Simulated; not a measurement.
# BePd: crystal structure

BePd (space group Pm3̄m, No. 221); a = 2.830 Å. Cell and atoms were relaxed with PBE.

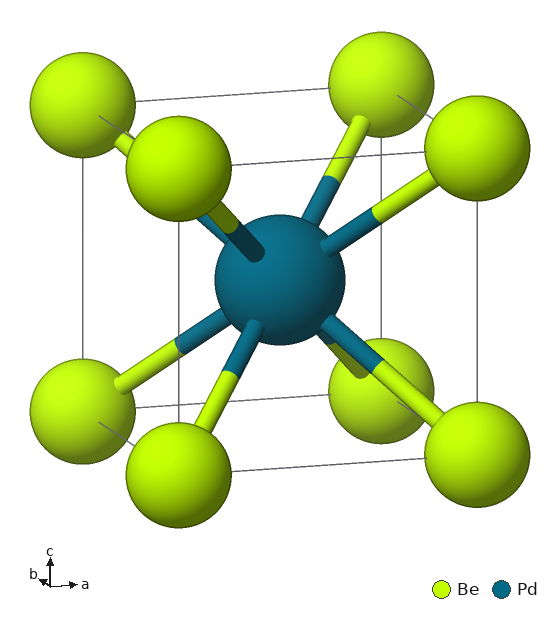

The frame is the conventional cell.

Around each Be lie eight Pd, at the corners of a regular cube, 2.45 Å away. Each Pd has eight Be and six Pd neighbours, eight at 2.45 Å and six at 2.83 Å.

With 1 formula unit in a cell of 22.7 Å³ the density is 8.46 g/cm³.

The run (cell relaxation, PBE, BePd, 2 atoms, k-mesh 12×12×12, cutoff 420 eV) took 1.7 s on 4 threads of Arm Neoverse V2, shared host.
